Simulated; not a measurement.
## Angle-resolved view of bilayer SnO

Wanted: the bands by layer, the work function or ionisation potential, and valence spectra of bilayer SnO.

Method: DFT, PBEsol, plane-wave PAW, default files, scalar-relativistic, in the first sound run; inputs show where later runs differ.

## (1) Set-up

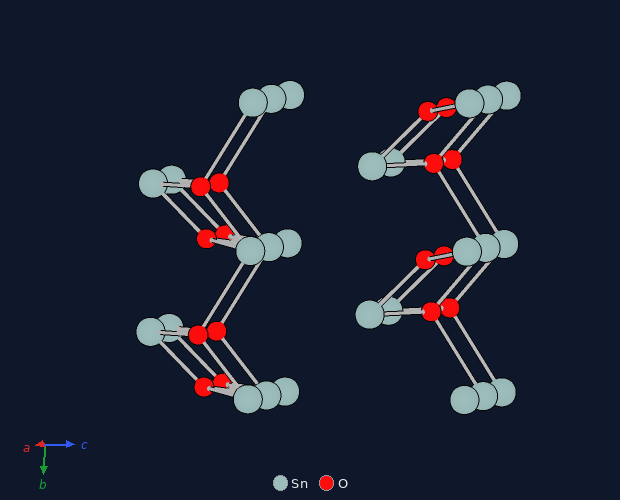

The cell as given, from the side, with the c axis across the page (tin teal, oxygen red). 2×2×1 cells are drawn. Bonds to atoms that aren't drawn are left out. Some periodic images of atoms are drawn too.

The cell holds 8 atoms: 4 Sn and 4 O. Its edges and angles: a = 3.799 Å, b = 3.799 Å, c = 23.296 Å, α = 90.0°, β = 90.0°, γ = 82.3°. It derives from SnO. How the cell was made: sheets cut from a layered crystal; 2 sheets. Regions: L1, 1 atom (1 Sn); L2, 2 atoms (2 O); L3, 1 atom (1 Sn); rest, 4 atoms (2 Sn and 2 O). Vacuum lies along c.

## (2) Relaxing the atoms

The cut or typed positions aren't at rest, and spectra shift with geometry, so the relaxation comes first. A dispersion term is on, which sets the spacing of the sheets.

Contents of input.yaml:

```yaml
crystal:
  lattice:
    - [3.798631332, 0.0, 0.0]
    - [0.507972433, 3.764513781, 0.0]
    - [0.0, 0.0, 23.29552]
  atoms:
    - { symbol: Sn, position: [0.0, 0.0, 0.678049685] }
    - { symbol: O, position: [0.07, 0.43, 0.620768285] }
    - { symbol: O, position: [0.43, 0.07, 0.620768285] }
    - { symbol: Sn, position: [0.441, 0.441, 0.560622815] }
    - { symbol: Sn, position: [0.0, 0.0, 0.439377185] }
    - { symbol: O, position: [0.93, 0.57, 0.382095785] }
    - { symbol: O, position: [0.57, 0.93, 0.382095785] }
    - { symbol: Sn, position: [0.559, 0.559, 0.321950315] }
kpoints:
  mp_grid: { grid: [6, 6, 1] }
scf:
  occupations: { method: fermi_dirac, width: 0.02 }
  n_extra_bands: 8
hamiltonian:
  xc: pbesol
  pseudopotentials: { kind: paw }
  dispersion: d3bj
output:
  forces: true
  write_potential: true
  volumetric_format: []
relax:
  f_tol: 0.03
  max_steps: 45
```

Launch:

```sh
dft run input.yaml --threads 4 --pin off --max-ram 10240MiB --backend cpu --events-out ev --progress --plain --runs-dir out
```

Numbers of over 12 decimals in the logs are rounded to 6 here.

Output:

```text
scf.n_extra_bands = 8 over 40 filled bands (N_el = 80.0): the run solves 48 bands
Engine: dft, aarch64-unknown-linux-gnu
Pseudopotentials: kind: paw
Pseudopotential: Sn, paw, valence charge 14, recommended cutoff 420 eV (normal), Sn.paw
Pseudopotential: O, paw, valence charge 6, recommended cutoff 420 eV (normal), O.paw
Functional definition: PBEsol
  exchange = pbesol_x
  correlation = pbesol_c
Crystal: 8 atoms, lattice volume = 333.126 Å³
Basis set: ecut = 420 eV, 6569 PW (Γ), exchange–correlation on 54×54×320 points (8 copies of the dense FFT grid, shifted against one another)
Bands: 48, of which v1, the nominal top of the filled ones, is band 40 counted from 1 (39 counted from 0)
Symmetry: 2 space group operations
Space group: Cm (ITA 8), of the structure as read, at distance tolerance 6.9e-5 Å
k-points: 13 of 36 (time reversal used)
Non-local potential: Sn, projectors of the file, l = 0: 2, l = 1: 2, l = 2: 2, l = 3: 2
Non-local potential: O, projectors of the file, l = 0: 2, l = 1: 2, l = 2: 1
PAW form: soft (Blöchl's): semilocal exchange-correlation on the pseudo side does not see the compensation charge
PAW frozen core: Sn, regenerated for the run's functional, and the local potential with it (the file was generated under x = pbe(κ = 0.804, μ = 0.219515), c = pbe(β = 0.066725))
PAW frozen core: O, regenerated for the run's functional, and the local potential with it (the file was generated under x = pbe(κ = 0.804, μ = 0.219515), c = pbe(β = 0.066725))
PAW one-centre angular grid: Sn, 590 points (default); XC on 64 Gauss nodes
PAW one-centre angular grid: O, 110 points (default); XC on 64 Gauss nodes
Initial density: superposition of atomic densities (neutral atoms: chi_scale 0, normalization atom), corrected by the library's trained network
Initial wavefunctions: pseudopotential atomic-orbital guess
Functional: x = pbesol(κ = 0.804, μ = 0.123457), c = pbesol(β = 0.046)
SCF iter   1: F=—  HF=-26036.088778 eV  |F-HF|=—  |Δ(HF+E_count)|=         —  Δρ=8.26e-3  dr2=1.47e-1  ethr=1.77e-3  ⟨swp⟩=7.9  Hψ=2595  notcnv=0
preconditioner: auto → LDOS  [metal: Δε(μ)=0.051 eV  Ē_g=16.831 eV  σ=0.020 eV  W_gap=0.46  n_scr=58 (ndim 8)  ℏωp=18.2 eV  f_vac=0.500  D(μ)=3.26/eV (n_scr^D=8)  β→1.0]
SCF iter   2: F=—  HF=-26036.075978 eV  |F-HF|=—  |Δ(HF+E_count)|=   1.28e-2  Δρ=5.89e-3  dr2=9.17e-2  ethr=1.84e-4  ⟨swp⟩=3.1  Hψ=1396  notcnv=0  defer=22
SCF iter   3: F=—  HF=-26036.057520 eV  |F-HF|=—  |Δ(HF+E_count)|=   1.85e-2  Δρ=1.13e-3  dr2=5.31e-3  ethr=1.15e-4  ⟨swp⟩=2.3  Hψ=932  notcnv=0  defer=22
SCF iter   4: F=—  HF=-26036.057307 eV  |F-HF|=—  |Δ(HF+E_count)|=   2.13e-4  Δρ=2.67e-4  dr2=5.20e-4  ethr=6.64e-6  ⟨swp⟩=2.2  Hψ=910  notcnv=0  defer=22
SCF iter   5: F=—  HF=-26036.057317 eV  |F-HF|=—  |Δ(HF+E_count)|=   9.63e-6  Δρ=9.66e-5  dr2=6.04e-5  ethr=6.51e-7  ⟨swp⟩=2.0  Hψ=1079  notcnv=0  defer=22
SCF iter   6: F=-26036.057351 eV  HF=-26036.057352 eV  |F-HF|=8.68e-7  |Δ(HF+E_count)|=   3.45e-5  Δρ=4.37e-5  dr2=1.26e-5  ethr=2.81e-8  ⟨swp⟩=12.5  Hψ=6207  notcnv=0
SCF 1 converged in 6 iterations: F = -26036.057351 eV  dr2 = 1.26e-5
  greatest PAW one-centre occupation: 0.993 electrons in one spin orbital (limit 2), on the Sn atom at site 0 (counted from 0), in its partial waves of l = 2
relax step   1: F+E_penalty+E_count = -26036.05735069 eV  Δ(F+E_penalty+E_count) = +0.000e0 eV  max|allowed force component| = 6.977e0 eV/Å  Δτ_max = 0.0000 Å  (6 SCF iters, dr2 threshold 2.25e-5 eV, accepted)
Initial density: handed on by an earlier stage of this run
Initial wavefunctions: those handed on with the density
iter 1 solved again at ethr=9.16e-4 eV; its pass at ethr=3.10e-3 eV (dr2=7.33e-1 eV) is discarded
SCF iter   1: F=—  HF=-26041.671954 eV  |F-HF|=—  |Δ(HF+E_count)|=         —  Δρ=1.55e-2  dr2=7.34e-1  ethr=9.16e-4  ⟨swp⟩=1.0  Hψ=3095  notcnv=0  defer=13
preconditioner: auto → Resta (q_TF=auto, 2.151 Å⁻¹)  ε∞=2.1  [insulator: Δε(μ)=1.563 eV  Ē_g=17.391 eV  σ=0.020 eV  W_gap=1.00  n_scr=58 (ndim 8)  ℏωp=18.2 eV  f_vac=0.517  D(μ)=0.00/eV (n_scr^D=0)  ε∞_Penn≈2.1  vacuum switching on, ρ_ref=2.2e-2 e/Å³]
SCF iter   2: F=—  HF=-26041.480819 eV  |F-HF|=—  |Δ(HF+E_count)|=   1.91e-1  Δρ=7.06e-3  dr2=1.47e-1  ethr=9.16e-4  ⟨swp⟩=3.0  Hψ=947  notcnv=0  defer=15
SCF iter   3: F=—  HF=-26041.459796 eV  |F-HF|=—  |Δ(HF+E_count)|=   2.10e-2  Δρ=4.36e-3  dr2=5.14e-2  ethr=1.83e-4  ⟨swp⟩=3.0  Hψ=1035  notcnv=0  defer=37
SCF iter   4: F=—  HF=-26041.450980 eV  |F-HF|=—  |Δ(HF+E_count)|=   8.82e-3  Δρ=1.28e-3  dr2=2.98e-3  ethr=6.42e-5  ⟨swp⟩=2.2  Hψ=905  notcnv=0  defer=37
SCF iter   5: F=—  HF=-26041.451163 eV  |F-HF|=—  |Δ(HF+E_count)|=   1.82e-4  Δρ=5.19e-4  dr2=8.78e-4  ethr=3.72e-6  ⟨swp⟩=2.0  Hψ=906  notcnv=0  defer=38
SCF iter   6: F=—  HF=-26041.451145 eV  |F-HF|=—  |Δ(HF+E_count)|=   1.74e-5  Δρ=1.94e-4  dr2=1.93e-4  ethr=1.10e-6  ⟨swp⟩=2.0  Hψ=809  notcnv=0  defer=38
SCF iter   7: F=-26041.451137 eV  HF=-26041.451133 eV  |F-HF|=3.99e-6  |Δ(HF+E_count)|=   1.22e-5  Δρ=6.29e-5  dr2=1.14e-5  ethr=1.25e-7  ⟨swp⟩=11.9  Hψ=6156  notcnv=0
SCF 2 converged in 7 iterations: F = -26041.451137 eV  dr2 = 1.14e-5
  greatest PAW one-centre occupation: 0.994 electrons in one spin orbital (limit 2), on the Sn atom at site 0 (counted from 0), in its partial waves of l = 2
relax step   2: F+E_penalty+E_count = -26041.45113701 eV  Δ(F+E_penalty+E_count) = -5.394e0 eV  max|allowed force component| = 2.974e0 eV/Å  Δτ_max = 0.1941 Å  (7 SCF iters, dr2 threshold 1.00e-4 eV, accepted)
iter 1 solved again at ethr=1.01e-3 eV; its pass at ethr=3.10e-3 eV (dr2=8.07e-1 eV) is discarded
SCF iter   1: F=—  HF=-26043.110122 eV  |F-HF|=—  |Δ(HF+E_count)|=         —  Δρ=1.33e-2  dr2=8.10e-1  ethr=1.01e-3  ⟨swp⟩=1.0  Hψ=2830  notcnv=0  defer=15
preconditioner: auto → Resta (q_TF=auto, 2.151 Å⁻¹)  ε∞=2.1  [insulator: Δε(μ)=1.664 eV  Ē_g=17.690 eV  σ=0.020 eV  W_gap=1.00  n_scr=58 (ndim 8)  ℏωp=18.2 eV  f_vac=0.524  D(μ)=0.00/eV (n_scr^D=0)  ε∞_Penn≈2.1  vacuum switching on, ρ_ref=2.3e-2 e/Å³]
SCF iter   2: F=—  HF=-26042.855835 eV  |F-HF|=—  |Δ(HF+E_count)|=   2.54e-1  Δρ=6.30e-3  dr2=9.82e-2  ethr=1.01e-3  ⟨swp⟩=2.8  Hψ=938  notcnv=0  defer=19
SCF iter   3: F=—  HF=-26042.828657 eV  |F-HF|=—  |Δ(HF+E_count)|=   2.72e-2  Δρ=2.06e-3  dr2=2.29e-2  ethr=1.23e-4  ⟨swp⟩=2.8  Hψ=1022  notcnv=0  defer=40
SCF iter   4: F=—  HF=-26042.825034 eV  |F-HF|=—  |Δ(HF+E_count)|=   3.62e-3  Δρ=1.08e-3  dr2=4.26e-3  ethr=2.86e-5  ⟨swp⟩=3.3  Hψ=965  notcnv=0  defer=40
SCF iter   5: F=—  HF=-26042.824444 eV  |F-HF|=—  |Δ(HF+E_count)|=   5.90e-4  Δρ=3.54e-4  dr2=3.84e-4  ethr=5.33e-6  ⟨swp⟩=2.0  Hψ=903  notcnv=0  defer=40
SCF iter   6: F=-26042.824428 eV  HF=-26042.824419 eV  |F-HF|=8.81e-6  |Δ(HF+E_count)|=   2.53e-5  Δρ=9.65e-5  dr2=2.33e-5  ethr=1.25e-7  ⟨swp⟩=12.1  Hψ=6585  notcnv=0
SCF 3 converged in 6 iterations: F = -26042.824428 eV  dr2 = 2.33e-5
  greatest PAW one-centre occupation: 0.994 electrons in one spin orbital (limit 2), on the Sn atom at site 4 (counted from 0), in its partial waves of l = 2
relax step   3: F+E_penalty+E_count = -26042.82442763 eV  Δ(F+E_penalty+E_count) = -1.373e0 eV  max|allowed force component| = 8.277e-1 eV/Å  Δτ_max = 0.1949 Å  (6 SCF iters, dr2 threshold 1.00e-4 eV, accepted)
[...]
relax step   4: F+E_penalty+E_count = -26042.99576219 eV  Δ(F+E_penalty+E_count) = -1.713e-1 eV  max|allowed force component| = 3.306e-1 eV/Å  Δτ_max = 0.1915 Å  (7 SCF iters, dr2 threshold 5.31e-5 eV, accepted)
[...]
relax step   5: F+E_penalty+E_count = -26043.12943377 eV  Δ(F+E_penalty+E_count) = -1.337e-1 eV  max|allowed force component| = 1.568e-1 eV/Å  Δτ_max = 0.1961 Å  (8 SCF iters, dr2 threshold 8.46e-6 eV, accepted)
[...]
relax step   6: F+E_penalty+E_count = -26043.16689810 eV  Δ(F+E_penalty+E_count) = -3.746e-2 eV  max|allowed force component| = 6.689e-2 eV/Å  Δτ_max = 0.1236 Å  (7 SCF iters, dr2 threshold 3.92e-6 eV, accepted)
[...]
relax step   7: F+E_penalty+E_count = -26043.16623330 eV  Δ(F+E_penalty+E_count) = +6.648e-4 eV  max|allowed force component| = 1.702e-1 eV/Å  Δτ_max = 0.0710 Å  (8 SCF iters, rejected (line search))
SCF iter   1: F=—  HF=-26043.176115 eV  |F-HF|=—  |Δ(HF+E_count)|=         —  Δρ=2.48e-3  dr2=2.00e-2  ethr=2.48e-4  ⟨swp⟩=5.0  Hψ=1570  notcnv=0  defer=32
preconditioner: auto → Resta (q_TF=auto, 2.151 Å⁻¹)  ε∞=2.1  [insulator: Δε(μ)=0.697 eV  Ē_g=17.739 eV  σ=0.020 eV  W_gap=1.00  n_scr=58 (ndim 8)  ℏωp=18.2 eV  f_vac=0.558  D(μ)=0.00/eV (n_scr^D=0)  ε∞_Penn≈2.1  vacuum switching on, ρ_ref=2.3e-2 e/Å³]
SCF iter   2: F=—  HF=-26043.170696 eV  |F-HF|=—  |Δ(HF+E_count)|=   5.42e-3  Δρ=1.17e-3  dr2=3.46e-3  ethr=2.49e-5  ⟨swp⟩=2.2  Hψ=981  notcnv=0  defer=34
SCF iter   3: F=—  HF=-26043.170011 eV  |F-HF|=—  |Δ(HF+E_count)|=   6.85e-4  Δρ=4.66e-4  dr2=1.03e-3  ethr=4.32e-6  ⟨swp⟩=2.1  Hψ=894  notcnv=0  defer=34
SCF iter   4: F=—  HF=-26043.169865 eV  |F-HF|=—  |Δ(HF+E_count)|=   1.46e-4  Δρ=1.19e-4  dr2=2.60e-5  ethr=1.29e-6  ⟨swp⟩=2.1  Hψ=796  notcnv=0  defer=34
SCF iter   5: F=—  HF=-26043.169611 eV  |F-HF|=—  |Δ(HF+E_count)|=   2.54e-4  Δρ=3.27e-5  dr2=5.28e-6  ethr=3.25e-8  ⟨swp⟩=2.1  Hψ=823  notcnv=0  defer=34
SCF iter   6: F=—  HF=-26043.169611 eV  |F-HF|=—  |Δ(HF+E_count)|=   1.51e-7  Δρ=2.45e-5  dr2=3.33e-6  ethr=6.60e-9  ⟨swp⟩=2.0  Hψ=843  notcnv=0  defer=34
SCF iter   7: F=—  HF=-26043.169611 eV  |F-HF|=—  |Δ(HF+E_count)|=   3.18e-7  Δρ=1.03e-5  dr2=5.34e-7  ethr=4.16e-9  ⟨swp⟩=1.8  Hψ=628  notcnv=0  defer=34
SCF iter   8: F=-26043.169611 eV  HF=-26043.169611 eV  |F-HF|=4.36e-8  |Δ(HF+E_count)|=   3.85e-8  Δρ=3.18e-6  dr2=5.50e-8  ethr=1.25e-10  ⟨swp⟩=11.1  Hψ=4927  notcnv=0
SCF 8 converged in 8 iterations: F = -26043.169611 eV  dr2 = 5.50e-8
relax step   8: F+E_penalty+E_count = -26043.16961104 eV  Δ(F+E_penalty+E_count) = -2.713e-3 eV  max|allowed force component| = 8.017e-3 eV/Å  Δτ_max = 0.0355 Å  (8 SCF iters, accepted)
NSCF: frozen V_eff on 13 k-points
the band table was solved once a step of the walk had ended and its energy, with any forces and stress, was formed, with the checks that follow a solve (3605 applications of the Hamiltonian). They found nothing against the state; the energy, forces and stress were not computed again (output.eigenvalues in the input reference)
WARN: The output density's exchange-correlation potential varies sharply where the density is thin. Do not read a vacuum level from v_tot or v_xc, or from such a field of the output density. On a cell that repeats whose density bears no net charge and no dipole along the vacuum's axis use v_es (v_loc + v_h of the components); under efield.dipole_correction with no amplitude use v_es + v_field, which holds any externa [...]
SCF converged after 8 iterations
Free energy (F): -26043.169611 eV
Harris-Foulkes:  -26043.169611 eV  (|F-HF|=4.36e-8)
Internal energy: -26043.169611 eV  (E = F + TS)
E sigma→0 (E₀):  -26043.169611 eV
Fermi energy:    1.753820 eV
--- Per-component energies (eV) ---
  E_band       = -1020.862091
  E_kinetic    = 1448.232638
  E_local      = -65517.309615  (includes V_loc(G=0)·N_el)
  E_nonlocal   = 72.613187
  E_hartree    = 32648.533341
  E_xc         = -1808.749688
  E_vxc        = -761.762224  (∫ρ·V_xc dr)
  E_paw        = -16868.956939  (= ΣΔE_a)
  E_vpaw       = -1559.725097  (= ΣTr[D̂ρ^β])
  E_aug_tail   = 0.009567  (compensation charges beyond the density's cutoff)
  E_ewald      = 23982.483788
  E_disp       = -1.306401  (pairwise vdW)
  E_core_change = 1.280511  (= ΣΔE_core)
  E_smearing   = -0.000000  (= −TS)
  E_closure    = 0.000000  (closes the sum)
  Σ components = -26043.169611   (vs F -26043.169611, Δ=0.00e0)
--- Forces (eV/Å), atoms counted from 1 ---
  atom   1  Sn     0.00135573     0.00118508    -0.00110414
  atom   2  O     -0.00051426     0.00120891    -0.00320905
  atom   3  O      0.00112928    -0.00067131    -0.00320905
  atom   4  Sn    -0.00088939    -0.00077744    -0.00801692
  atom   5  Sn     0.00037254     0.00032564     0.00605291
  atom   6  O     -0.00091324     0.00061257     0.00413033
  atom   7  O      0.00048494    -0.00098695     0.00413033
  atom   8  Sn    -0.00102555    -0.00089646     0.00122649
  max |Σ_I F_I| component: 9.00e-7 eV/Å
--- Band table (eV; the first three rows and the last of 13) ---
  k-point 0: bands = [... 36 lower, -0.3499, -0.3322, 0.0451, 1.3842, 3.3651, 3.5209, 3.5972, 4.5157, ... 4 higher]
  k-point 1: bands = [... 36 lower, -0.7299, -0.4868, 0.1296, 1.3948, 3.4446, 4.1586, 4.2172, 4.2488, ... 4 higher]
  k-point 2: bands = [... 36 lower, -1.2817, -0.3281, 0.2036, 0.5049, 3.6247, 4.1172, 4.3585, 5.2438, ... 4 higher]
  k-point 12: bands = [... 36 lower, -0.0278, -0.0123, 0.0887, 0.0898, 2.0805, 2.3269, 4.1756, 4.3032, ... 4 higher]
--- Relaxed structure (8 steps of the walk, 7 accepted, 0 SCFs on fresh bases) ---
  F+E_penalty+E_count = -26043.16961104 eV   max|allowed force component| = 8.017e-3 eV/Å
  atoms:
    - { symbol: Sn, position: [-0.000464075, -0.000464075, 0.650468] }
    - { symbol: O, position: [-0.000343505, 0.499600, 0.600633] }
    - { symbol: O, position: [0.499600, -0.000343505, 0.600633] }
    - { symbol: Sn, position: [0.499694, 0.499694, 0.550792] }
    - { symbol: Sn, position: [0.000334988, 0.000334988, 0.450644] }
    - { symbol: O, position: [1.000391, 0.500347, 0.400798] }
    - { symbol: O, position: [0.500347, 1.000391, 0.400798] }
    - { symbol: Sn, position: [0.500442, 0.500442, 0.350963] }
```

Wall time 41 s (4 threads of Arm Neoverse V1, shared host); peak memory 0.72 GiB.

Relaxation path:

```csv
step,energy less that of the first step (eV),largest force component (eV/Å)
1,0.0000,6.9768
2,-5.3938,2.9739
3,-6.7671,0.8277
4,-6.9384,0.3306
5,-7.0721,0.1568
6,-7.1095,0.0669
7,-7.1089,0.1702
8,-7.1123,0.0080
```

Relaxation step 7 was tried and not accepted.

The run keeps the 2 symmetry operations that it works with, so distortions that break them were not tested.

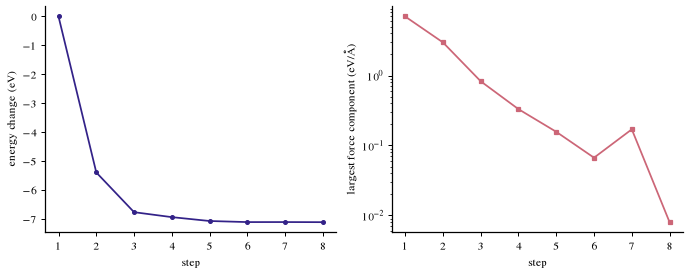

Energy and largest force along the relaxation.

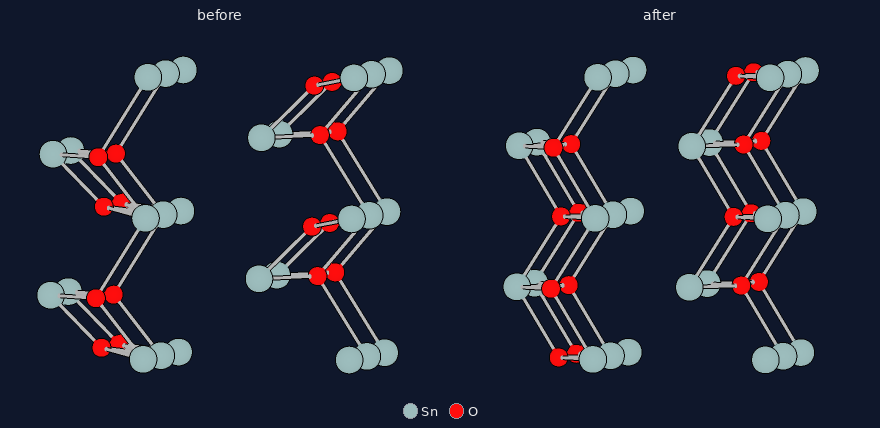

The structure before and after the relaxation, drawn at the same scale. Bonds to atoms that aren't drawn are left out.

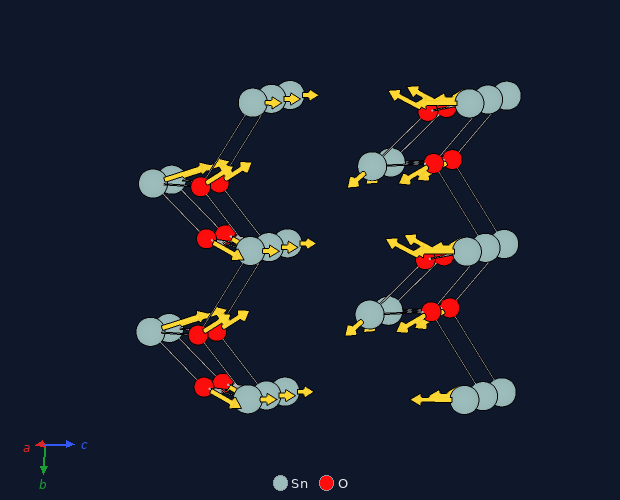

Displacements in the relaxation, exaggerated; the longest in the cell stands for 0.75 Å. Bonds to atoms that aren't drawn are left out. 2×2×1 cells are drawn. Some periodic images of atoms are drawn too.

The atoms that moved most (Å):

```csv
atom,dx,dy,dz,length
Sn8,-0.252,-0.220,0.676,0.754
Sn1,-0.002,-0.002,-0.643,0.643
O3,0.229,-0.265,-0.469,0.585
O2,-0.232,0.262,-0.469,0.585
O6,0.232,-0.262,0.436,0.559
O7,-0.229,0.265,0.436,0.559
Sn4,0.253,0.221,-0.229,0.406
Sn5,0.001,0.001,0.262,0.262
```

The relaxed structure:

```cif
data_structure
_symmetry_space_group_name_H-M 'P 1'
_symmetry_Int_Tables_number 1
_cell_length_a 3.7986
_cell_length_b 3.7986
_cell_length_c 23.2955
_cell_angle_alpha 90.000
_cell_angle_beta 90.000
_cell_angle_gamma 82.315
_cell_volume 333.13
loop_
_atom_site_label
_atom_site_type_symbol
_atom_site_fract_x
_atom_site_fract_y
_atom_site_fract_z
_atom_site_occupancy
Sn1 Sn 0.99954 0.99954 0.65047 1
O2 O 0.99966 0.49960 0.60063 1
O3 O 0.49960 0.99966 0.60063 1
Sn4 Sn 0.49969 0.49969 0.55079 1
Sn5 Sn 0.00033 0.00033 0.45064 1
O6 O 0.00039 0.50035 0.40080 1
O7 O 0.50035 0.00039 0.40080 1
Sn8 Sn 0.50044 0.50044 0.35096 1
```

Numbers from this step:

| Quantity | Value |
| --- | --- |
| free energy | -26043.1696 eV |
| Fermi energy | 1.754 eV |
| symmetry operations | 2 |
| gap on the k-mesh | 0.6857 eV |
| ionisation potential, upper face | 4.529 eV |
| upper vacuum level less the lowest empty level (Kohn–Sham affinity) | 3.844 eV |
| ionisation potential, lower face | 4.529 eV |

The relaxation ends 889 meV an atom lower, with a largest force component of 0.0080 eV/Å.

(Continued in part 2 of 3.)

[Logs are printed without paths, hosts, clocks, repeated set-up lines and the standing remarks that a program may print on its own settings, such as how far it seeks lower states.]

[Hosts, paths, dates, database ids (printed as entryN), source tags and the programs' standing remarks are cut or masked in the printed files.]

[Maps of the electrostatic potential energy from the program leave out the sawtooth potential of an applied field or a dipole correction, so their vacuum need not be flat; work functions include it.]
